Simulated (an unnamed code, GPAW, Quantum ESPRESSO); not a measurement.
# Monolayer H-WS2: surface electronic structure, part 2 of 8

How far below the vacuum do the levels of monolayer H-WS2 lie, and where along the normal do they sit?

What experiments report for this system:
- Spin–orbit splitting, valence band splitting at K: 0.42 eV (k-resolved PEEM (microARPES), EDC fits; transferred single layer on hBN flake, annealed in UHV). “Imaging microscopic electronic contrasts at the interface of single-layer WS2 with oxide and boron nitride substrates”, 2019, arxiv:1903.10400.
- Band energy, valence band maximum at K above the local valence band maximum at Gamma: 0.2 eV (k-resolved PEEM (microARPES), EDC fits; transferred single layer; same offset found on SiO2, TiO2 and hBN; one value quoted for all three substrates (hBN, SiO2, TiO2); bands strongly broadened on the oxides). “Imaging microscopic electronic contrasts at the interface of single-layer WS2 with oxide and boron nitride substrates”, 2019, arxiv:1903.10400.
- Work function, from secondary electron onset: 4.31 eV (UPS, 21.2 eV; CVD monolayer film transferred onto Au-coated Si; supported, unintentionally doped monolayer with traces of WO3; depends on Fermi level and surface condition). “Controllable Doping Characteristics for WSxSey Monolayers Based on the Tunable S/Se Ratio”, 2023, pmc:10385163.

unnamed code, Quantum ESPRESSO 7.5 and GPAW 26.7.0; DFT, PBEsol, plane-wave PAW, default files, scalar-relativistic (the session's first sound run).

So far: Starting point; Bands by layer.

## 2. Bands by layer (continued)

Maxima picked by a test of local sharpness, so broad peaks and shoulders can be missing; peaks within 0.45 eV of a curve's cut are left out. Valence peaks, by row:

```
photon energy (eV)  binding energy (eV)  height (% of the maximum within 13 eV)  main shell  its share (%)
              21.2                5.716                                    62.9        W 5d          76.38
              21.2                4.416                                   74.42        W 5d          74.11
              21.2                3.516                                   85.48        W 5d           74.7
              21.2                2.116                                   85.31        W 5d          68.94
              21.2               0.8164                                     100        W 5d          89.05
                60                12.62                                   50.85        S 3s          66.44
                60                5.716                                   67.85        W 5d          53.62
                60                4.416                                   84.94        W 5d          49.13
                60                3.516                                   93.24        W 5d          51.81
                60                2.066                                     100        S 3p          53.83
                60               0.8164                                   89.99        W 5d          74.82
              1487                12.62                                   87.99        S 3s          75.87
              1487                5.716                                   66.91        W 5d          69.52
              1487                4.416                                   84.58        W 5d          63.08
              1487                3.516                                   88.75        W 5d          69.59
              1487                2.116                                   90.07        W 5d          63.13
              1487               0.8164                                     100        W 5d          86.07
              8048                12.62                                     100        S 3s          76.58
              8048                5.766                                   60.81        W 5d          79.38
              8048                4.416                                   76.96        W 5d          72.26
              8048                3.516                                   76.14        W 5d          84.54
              8048                2.116                                   73.56        W 5d          80.58
              8048               0.8164                                   96.77        W 5d          92.72
```

From the valence-band maximum. Planar mean, electrostatic potential against z:

```
z (Å)  planar mean, electrostatic potential (eV)
    0                                       5.71
    1                                       5.71
    2                                       5.71
    3                                       5.71
    4                                       5.71
    5                                       5.69
    6                                       5.23
    7                                      -4.17
    8                                      -7.36
    9                                      -18.1
   10                                      -6.87
   11                                      -5.93
   12                                       5.01
   13                                       5.68
   14                                       5.71
   15                                       5.71
   16                                       5.71
   17                                       5.71
```

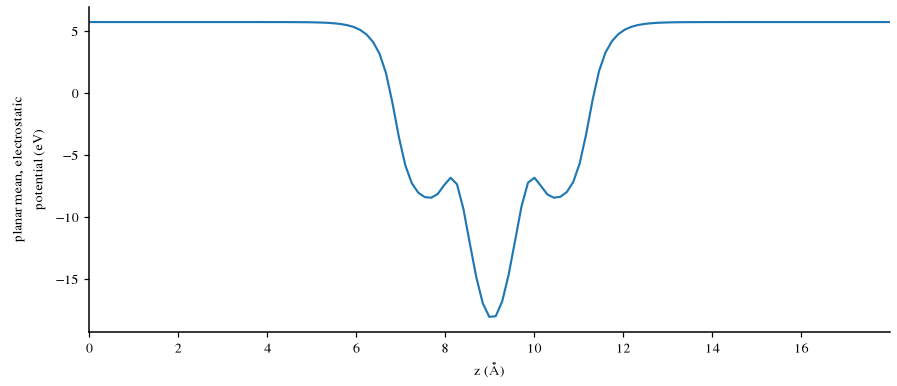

Planar mean, electrostatic potential against z.

The intensity has structure finer than the step of the table below, so its rows give means over 2 eV, whole bins alone (the curve runs from -16.7 to 1.46 eV). Peaks (eV: height): S K-beta -2.0: 99.8; S K-beta, E along x -3.4: 88.5; S K-beta, E along y -3.4: 88.5; S K-beta, E along z -4.3: 95.7, -1.9: 131; S L2,3 -12.6: 99.9, -4.4: 13.5.

Shapes are the site's partial DOS without matrix elements, which overweights lines from ligand s bands. Table of intensity by emission energy less the core level's binding energy, zero at the valence-band maximum; means over each step; values in % of the unpolarised maximum:

```
emission energy less the core level's binding energy (eV)  S K-beta  S K-beta, E along x  S K-beta, E along y  S K-beta, E along z  S L2,3  W L-beta5
                                                      -14      2.27                 2.11                 2.11                 2.59    35.0       18.0
                                                      -12      2.55                 2.37                 2.37                 2.90    52.1       23.6
                                                      -10      2.16                 2.21                 2.21                 2.06    3.40       27.1
                                                       -8      7.13                 7.80                 7.80                 5.78    1.25       41.4
                                                       -6      47.5                 52.5                 52.5                 37.3    4.13       69.9
                                                       -4      76.4                 74.8                 74.8                 79.7    7.48       94.1
                                                       -2      84.8                 75.2                 75.2                  104    3.73       96.9
                                                        0      23.5                 20.6                 20.6                 29.4   0.969       71.7
```

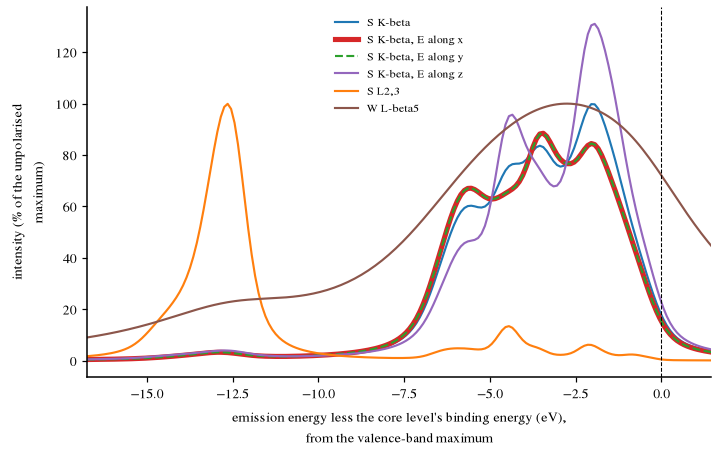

Intensity, plotted against emission energy less the core level's binding energy.

Window up to 6.2 eV. Shell moments, by row:

```
element  shell  occupied states an atom  centre of occupied part (eV)  rms width of occupied part (eV)  centre up to the window's top (eV)  rms width up to the window's top (eV)
      S     3s                    1.763                        -11.71                            3.168                              -10.58                                  5.105
      S     3p                    4.263                        -3.536                            2.078                              -1.792                                  3.582
      W     6s                   0.6097                        -9.554                            4.706                              -4.567                                  7.921
      W    6p*                   0.3416                        -4.079                            3.448                               2.988                                  4.156
      W     5d                    4.991                        -3.888                            3.303                             -0.4284                                  4.409
```

Shapes are the site's partial DOS without matrix elements, which overweights lines from ligand s bands. Emission peaks, by row:

```
               line  energy (eV)  height (%)
           S K-beta       -5.566       60.33
           S K-beta       -3.516       83.64
           S K-beta       -2.016         100
S K-beta, E along x       -5.566       67.16
S K-beta, E along x       -3.466        88.6
S K-beta, E along x       -2.016       84.53
S K-beta, E along y       -5.566       67.16
S K-beta, E along y       -3.466        88.6
S K-beta, E along y       -2.016       84.53
S K-beta, E along z       -4.366       95.87
S K-beta, E along z       -1.966       131.2
             S L2,3       -12.67         100
             S L2,3       -4.466       13.51
             S L2,3       -2.116       6.275
          W L-beta5       -2.766         100
```

The spectra weight each projected shell by its atomic cross section (Dirac–Hartree–Slater) and angular factor, for unpolarised light with the analyser at 45° from the beam. Broadening, on top of any smearing of the DOS itself: a Gaussian of 0.3 eV and a Lorentzian of 0.2 eV plus 0.05 times the binding energy (full widths), Fermi edge at 300 K. Each atom is damped by exp[−depth/(λ cos θ)], θ = 60° from the normal, λ from the universal curve. Curves are cut 10 eV under the photon energy, above any shell that the free atom's threshold puts out of reach, or at the lower edge of the window: 11.2 eV at 21.2 eV, 16.8 eV at 60 eV, 16.8 eV at 1486.7 eV and 16.8 eV at 8047.8 eV. A star in tables and legends marks shells that hold the states left over by the projection (1.3 % of the filled ones), a stand-in for orbitals that the files don't project on. Dipole terms alone, which is rough above 3 keV; no background, satellites or final-state effects.

How the area divides among the shells (%):

```
shell  21.2 eV  60 eV  1486.7 eV  8047.8 eV
 S 3s      0.0   13.8       24.5       29.0
 S 3p     23.2   36.7       17.7        5.0
 W 6s      0.0    0.2        1.1        4.2
 W 5d     76.5   49.3       56.5       61.0
```

Regions along c: top from 10.2 to 14.6 Å, middle from 8.5 to 9.7 Å.

States with weight above 0.08 nearest the zero at K of the zone, within the window kept, -6.7 to 5.0 eV (levels that the program groups as degenerate share a row):

```
E (eV)  weight, total  weight, top  weight, middle
 -6.00           1.00         0.24            0.18
 -5.53           1.00         0.31            0.07
 -4.65           1.00         0.27            0.20
 -3.91           1.00         0.26            0.34
 -3.36           1.00         0.39            0.04
 -2.46           1.00         0.30            0.17
  0.00           1.00         0.11            0.66
  2.03           1.00         0.04            0.63
  3.25           1.00         0.27            0.31
  4.20           1.00         0.14            0.58
```

States with weight above 0.08 nearest the zero at Γ of the zone, within the window kept, -6.7 to 5.0 eV (levels that the program groups as degenerate share a row):

```
E (eV)  weight, total  weight, top  weight, middle
 -6.58           1.00         0.23            0.41
 -2.82           2.00         0.23            1.08
 -2.26           1.00         0.31            0.08
 -1.52           2.00         0.39            0.53
 -0.21           1.00         0.21            0.28
  3.04           2.00         0.51            0.51
  3.20           2.00         0.60            0.61
```

States with weight above 0.08 nearest the zero at M of the zone, within the window kept, -6.7 to 5.0 eV (levels that the program groups as degenerate share a row):

```
E (eV)  weight, total  weight, top  weight, middle
 -5.37           1.00         0.34            0.09
 -4.55           1.00         0.23            0.37
 -3.43           1.00         0.21            0.23
 -2.23           1.00         0.32            0.13
 -1.13           1.00         0.34            0.10
 -0.98           1.00         0.17            0.41
  3.10           1.00         0.03            0.83
  3.48           1.00         0.12            0.51
  4.07           1.00         0.21            0.26
  4.89           1.00         0.26            0.32
```

The largest force component on a free atom is 0.057 eV/Å, a little over the usual target of 0.03 eV/Å.

## 3. With spin–orbit coupling

This step: DFT, PBEsol, plane-wave PAW, default files, with spin-orbit coupling (unnamed code).

Spin–orbit coupling splits and shifts levels of heavy atoms, so the bands are solved again with spinors.

input.yaml reads:

```yaml
crystal:
  lattice:
    - [3.1241534127, 0.0, 0.0]
    - [-1.5620767064, 2.7055962208, 0.0]
    - [0.0, 0.0, 18.130357]
  atoms:
    - { symbol: S, position: [0.0, 0.0, 0.5863991972] }
    - { symbol: W, position: [0.6666666667, 0.3333333333, 0.4996328051] }
    - { symbol: S, position: [0.0, 0.0, 0.4129311637] }
kpoints:
  mp_grid: { grid: [12, 12, 1] }
  band_path:
    path:
      - [0.3333333333333, 0.3333333333333, 0.0]
      - [0.0, 0.0, 0.0]
      - [0.5, 0.0, 0.0]
      - [0.3333333333333, 0.3333333333333, 0.0]
    npoints: 20
scf:
  occupations: { method: fermi_dirac, width: 0.02 }
  n_extra_bands: 16
hamiltonian:
  xc: pbesol
  pseudopotentials: { kind: paw_fr }
output:
  forces: true
  write_potential: true
  volumetric_format: []
  fatbands: true
magnetization:
  noncollinear: true
  spin_orbit: true
```

Launch:

```sh
> dft run input.yaml --threads 8 --pin off --max-ram 14336MiB --backend cpu --events-out ev --progress --plain --runs-dir out
```

Numbers of over 12 decimals in the logs are rounded to 6 here.

What it wrote:

```text
[...]
non-collinear run that drives no moment, with spin-orbit: no starting moment large enough to seed its density (crystal.atoms[].spin), no starting occupations that ask for one, no magnetisation constraint and no magnetic field, so the semilocal B_xc is pinned to zero
Crystal: 3 atoms, lattice volume = 153.250 Å³
Basis set: ecut = 420 eV, 2989 PW (Γ), exchange–correlation on 48×48×250 points (8 copies of the dense FFT grid, shifted against one another)
Bands: 42, of which v1, the nominal top of the filled ones, is band 26 counted from 1 (25 counted from 0)
Symmetry: 6 space group operations + 6 with time reversal
[...]
k-points: 19 of 144 (time reversal used)
Projection manifold: j_resolved (fully-relativistic pseudo-atomic orbitals)
[...]
SCF iter   1: F=—  HF=-12053.594364 eV  |F-HF|=—  |Δ(HF+E_count)|=         —  Δρ=2.63e-2  dr2=1.27e0  dr2_m=0.00e0 (ungated)  ethr=3.10e-3  |M|=0.00e0 ∫|m|=0.00e0 μB  |m|>n=0.0e0 m-floor=0.0e0 τ_xc=0.0e0  β_m=0.30  ⟨swp⟩=12.3  Hψ=5820  notcnv=0  defer=54
[...]
SCF iter  11: F=-12053.168104 eV  HF=-12053.168104 eV  |F-HF|=1.45e-8  |Δ(HF+E_count)|=   1.35e-8  Δρ=1.58e-6  dr2=1.59e-8  dr2_m=0.00e0 (ungated)  ethr=3.85e-10  |M|=0.00e0 ∫|m|=0.00e0 μB  |m|>n=0.0e0 m-floor=0.0e0 τ_xc=0.0e0  ⟨swp⟩=24.8  Hψ=7677  notcnv=0
SCF 1 converged in 11 iterations: F = -12053.168104 eV  dr2 = 1.59e-8
[...]
NSCF: frozen V_eff on 61 k-points
SCF converged after 11 iterations
Magnetization: |M| = 0.0000 μB,  M = (+0.0000, +0.0000, +0.0000) μB
Absolute magnetization: 0.0000 μB (∫|m|)
  site 0: m = (+0.0000, +0.0000, +0.0000) μB, |m| = 0.0000 μB  (R = 0.99 Å)
  site 1: m = (+0.0000, +0.0000, +0.0000) μB, |m| = 0.0000 μB  (R = 0.99 Å)
  site 2: m = (+0.0000, +0.0000, +0.0000) μB, |m| = 0.0000 μB  (R = 0.99 Å)
Free energy (F): -12053.168104 eV
[...]
Internal energy: -12053.168104 eV  (E = F + TS)
E sigma→0 (E₀):  -12053.168104 eV
Fermi energy:    1.108362 eV
[...]
--- Forces (eV/Å), atoms counted from 1 ---
  atom   1  S      0.00000000     0.00000000     0.03199755
  atom   2  W     -0.00000000    -0.00000000     0.02002754
  atom   3  S      0.00000000     0.00000000    -0.05199611
  max |Σ_I F_I| component: 2.90e-5 eV/Å
--- Band table (eV; the first three rows and the last of 19) ---
  k-point 0: bands = [... 22 lower, -1.3218, -1.3218, -0.0921, -0.0921, 3.0494, 3.0494, 3.0992, 3.0992, ... 12 higher]
  k-point 1: bands = [... 22 lower, -1.2755, -1.2750, -0.1379, -0.1375, 2.8660, 2.8682, 3.0535, 3.0560, ... 12 higher]
  k-point 2: bands = [... 22 lower, -1.3255, -1.3251, -0.3717, -0.3713, 2.4184, 2.4204, 2.9460, 2.9470, ... 12 higher]
  k-point 18: bands = [... 22 lower, -2.4100, -2.3408, -0.1126, 0.2969, 2.0716, 2.1139, 3.3311, 3.3739, ... 12 higher]
```

Elapsed: 15 s, on 8 threads of AMD EPYC 7B13 (Zen 3), shared host; peak memory 1.3 GiB.

Numbers from this step:

```
free energy                                                         : -12053.1681 eV
Fermi energy                                                        : 1.108 eV
gap on the k-mesh                                                   : 1.645 eV
gap on the path                                                     : 1.645 eV
least direct gap on the path                                        : 1.775 eV
valence top on path                                                 : 0 eV
ionisation potential, upper face                                    : 5.500 eV
upper vacuum level less the lowest empty level (Kohn–Sham affinity) : 3.855 eV
ionisation potential, lower face                                    : 5.500 eV
```

Electronic bands along the path, in eV, zero at the valence-band maximum; v1 is the highest filled band, c1 the lowest empty one:

```
point     v4     v3     v2     v1    c1    c2    c3    c4
    K  -2.71  -2.64  -0.41   0.00  1.77  1.82  3.03  3.08
    Γ  -1.62  -1.62  -0.39  -0.39  2.75  2.75  2.80  2.80
    M  -1.44  -1.44  -1.09  -1.09  2.80  2.80  3.30  3.30
    K  -2.71  -2.64  -0.41   0.00  1.77  1.82  3.03  3.08
```

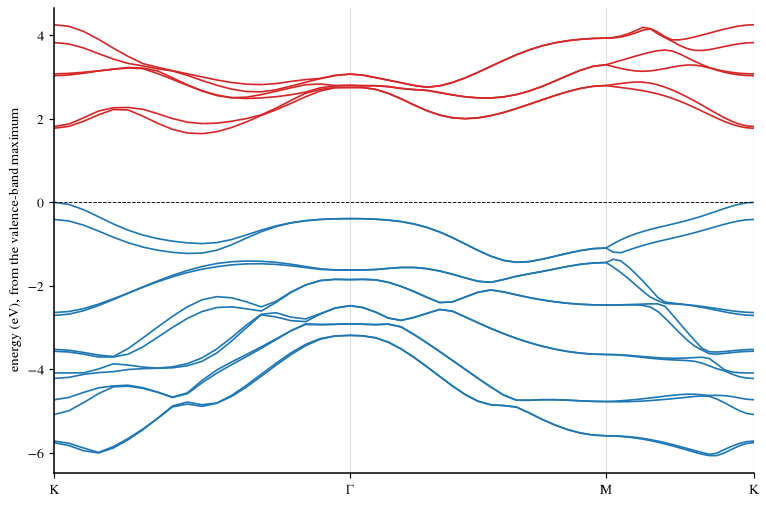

Electronic bands along the path; lines of filled and empty bands in two colours.

The two runs compared:

```
                                                                quantity  this run  base run  difference
                                   ionisation potential, upper face (eV)    5.5003    5.7132      -0.213
upper vacuum level less the lowest empty level (Kohn–Sham affinity) (eV)    3.8553    3.7232       0.132
                                                  gap on the k-mesh (eV)    1.6449    1.9900      -0.345
```

One result that differs is the gap on the k-mesh, 1.64 eV against 1.99 eV.

[end of part 2 of 8]

[Logs are printed without paths, hosts, clocks, repeated set-up lines and the standing remarks that a program may print on its own settings, such as how far it seeks lower states.]

[Hosts, paths, dates, database ids (printed as entryN), source tags and the programs' standing remarks are cut or masked in the printed files.]

[Maps of the electrostatic potential energy from the unnamed code leave out the sawtooth potential of an applied field or a dipole correction, so their vacuum need not be flat; work functions include it.]
